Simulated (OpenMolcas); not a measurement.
# Run report: Rn³⁺, multiconfigurational calculation

System: Rn³⁺.
Method: state-averaged XMS-CASPT2, IPEA shift 0.6, imaginary shift 0.5 hartree, closed shells 5d 6s correlated, active space 3 electrons in the shell 6p, basis ANO-RCC-VDZ, DKH2 scalar Hamiltonian, spin-orbit coupling by RASSI with atomic mean-field integrals (OpenMolcas).

## The input
```
&GATEWAY
Coord
1

Rn 0.0 0.0 0.0
Basis=ANO-RCC-VDZ
Group=XYZ
NoMove
AngMom=0.0 0.0 0.0
AMFI
&SEWARD
&RASSCF
FileOrb=start.orb
Symmetry=2
Spin=4
nActEl=3 0 0
Inactive=21 19
Ras2=0 3
CIRoot=1 1 1
SDav=1
CIMx=300
Iter=120 100
PrWF=0.3
OrbListing=Nothing
MaxOrb=0
Atom
>>> COPY $Project.JobIph JOB001
&RASSCF
FileOrb=start.orb
Symmetry=2
Spin=2
nActEl=3 0 0
Inactive=21 19
Ras2=0 3
CIRoot=8 8 1
SDav=8
CIMx=300
Iter=120 100
PrWF=0.3
OrbListing=Nothing
MaxOrb=0
Atom
CIOnly
>>> COPY $Project.JobIph JOB002
&RASSI
NrOfJobIphs=2 1 8
1
1 2 3 4 5 6 7 8
IphNames
JOB001
JOB002
EJob
SpinOrbit
DIPRint=1.0
SOCoupling=1000.0
Subsets=2
MEES
Property=10
'ANGMOM' 1 'ANGMOM' 2 'ANGMOM' 3 'MLTPL  1' 1 'MLTPL  1' 2 'MLTPL  1' 3
'AMFI' 1 'AMFI' 2 'AMFI' 3 'MLTPL  2' 6
SOProperty=3
'ANGMOM' 1 'ANGMOM' 2 'ANGMOM' 3
>>> COPY JOB001 $Project.JobIph
&CASPT2
Multistate=1 1
Frozen=15 19
IPEA=0.6
Imaginary=0.5
MaxIter=60
WThr=0.0 0.3 0.05
PrWF=0.5
NoMix
>>> COPY JOB002 $Project.JobIph
&CASPT2
XMultistate=8 1 2 3 4 5 6 7 8
Frozen=15 19
IPEA=0.6
Imaginary=0.5
MaxIter=60
WThr=0.0 0.3 0.05
PrWF=0.5
NoMix
```

The file start.orb holds starting orbitals from an earlier step. A driver script formed the levels outside the program, from RASSI's spin-orbit matrix and the CASPT2 energies (for multi-state variants, the effective Hamiltonian), averaged over the components of each term or state. The log and the time are those of the CASPT2 step.

Hardware: 1 CPU thread, shared host.

Run as:
```bash
OMP_NUM_THREADS=1 MOLCAS_MEM=2252 MOLCAS_PROJECT=a pymolcas a.inp > a.log  # once for each step of the input, in one work folder
```

## Log (extracts)
```
--- CASPT2 ---
Orbital specifications:
      -----------------------

      Symmetry species                           1   2
                                                ag  au
      Frozen orbitals                           15  19
      Inactive orbitals                          6   0
      Active orbitals                            0   3
      Secondary orbitals                         1   3
      Deleted orbitals                           0   0
      Number of basis functions                 22  25
Type of calculation                        SS-CASPT2
      Fock operator                              state-specific
      IPEA shift                                 0.60
      Real shift                                 0.00
      Imaginary shift                            0.50
      The input orbitals will be transformed to quasi-canonical
Reference energy:      -23531.1364354681
      E2 (Non-variational):      -0.0094080929
      Shift correction:          -0.0001748101
      E2 (Variational):          -0.0095829030
      Total energy:          -23531.1460183711
      Residual norm:              0.0000000419
      Reference weight:           0.99753
      Contributions to the CASPT2 correlation energy
      Active & Virtual Only:         -0.0009206807
      One Inactive Excited:          -0.0029435289
      Two Inactive Excited:          -0.0055438833
::    CASPT2 Root  1     Total energy: -23531.14601837
--- CASPT2 ---
Orbital specifications:
      -----------------------

      Symmetry species                           1   2
                                                ag  au
      Frozen orbitals                           15  19
      Inactive orbitals                          6   0
      Active orbitals                            0   3
      Secondary orbitals                         1   3
      Deleted orbitals                           0   0
      Number of basis functions                 22  25
Type of calculation                        XMS-CASPT2
      Fock operator                              state-average
      IPEA shift                                 0.60
      Real shift                                 0.00
      Imaginary shift                            0.50
      The input orbitals will be transformed to quasi-canonical
      The input states will be rotated to diagonalize the Fock operator
Reference energy:      -23531.0573356829
      E2 (Non-variational):      -0.0114498999
      Shift correction:          -0.0002407355
      E2 (Variational):          -0.0116906354
      Total energy:          -23531.0690263182
      Residual norm:              0.0000000553
      Reference weight:           0.99686
      Contributions to the CASPT2 correlation energy
      Active & Virtual Only:         -0.0016281776
      One Inactive Excited:          -0.0029247297
      Two Inactive Excited:          -0.0068969926
Reference energy:      -23531.0573356828
      E2 (Non-variational):      -0.0167152124
      Shift correction:          -0.0005880670
      E2 (Variational):          -0.0173032794
      Total energy:          -23531.0746389623
      Residual norm:              0.0000000741
      Reference weight:           0.99429
      Contributions to the CASPT2 correlation energy
      Active & Virtual Only:         -0.0023105069
      One Inactive Excited:          -0.0031274894
      Two Inactive Excited:          -0.0112772160
::    XMS-CASPT2 Root  1     Total energy: -23531.07000835
::    XMS-CASPT2 Root  2     Total energy: -23531.06998686
::    XMS-CASPT2 Root  3     Total energy: -23531.06965681
::    XMS-CASPT2 Root  4     Total energy: -23531.06904461
::    XMS-CASPT2 Root  5     Total energy: -23531.06886431
::    XMS-CASPT2 Root  6     Total energy: -23531.02785614
::    XMS-CASPT2 Root  7     Total energy: -23531.02783770
::    XMS-CASPT2 Root  8     Total energy: -23531.02687634
```

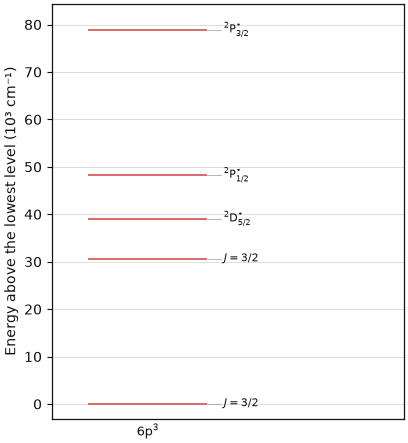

Figure 1. Level diagram of Rn IV (Rn³⁺). The lowest level is 6p³ J = 3/2 (odd, mixed, level 1). The first excited level, 6p³ J = 3/2 (odd, mixed, level 2), lies at 30,600 cm⁻¹. All levels drawn have odd parity, so no electric dipole line joins them. The leading LS term holds 71 % of a level on average, 46 % of the ground level. The ground level has g = 1.540. Spin-orbit coupling puts the ground level 22,200 cm⁻¹ below the lowest spin-free term.

| Configuration | Level | E (cm⁻¹) |
| --- | --- | --- |
| 6p³ | J = 3/2 (odd, mixed) | 0 |
| 6p³ | J = 3/2 (odd, mixed) | 30,550 |
| 6p³ | ²D°₅/₂ | 39,000 |
| 6p³ | ²P°₁/₂ | 48,210 |
| 6p³ | ²P°₃/₂ | 78,860 |

## Key numbers

- outcome: converged; degenerate states are split by up to 251 cm⁻¹
- lowest level: 6p³ J = 3/2 (odd, mixed, level 1)
- first excited level: 6p³ J = 3/2 (odd, mixed, level 2), 30,552 cm⁻¹
- energy of the lowest spin-free term: −23531.14602 hartree
- energy of the lowest spin-orbit level: −23531.24719 hartree
- CASPT2 correlation energy: −0.0096 hartree
- largest spread among components of a term: 250.9 cm⁻¹
- lowest reference weight: 0.994
- wall time: 0.83 s

## Remarks

The components of ²D°, which symmetry makes degenerate, are split by 251 cm⁻¹ in CASPT2, and those of 1 more by over 50 cm⁻¹. This is an artefact; the levels of such states rest on averages and are uncertain by about as much. Caveats: small basis contracted for the neutral atom, rough for a high charge; spin-orbit splittings of 6p ions too small; only configurations of the active space are included.
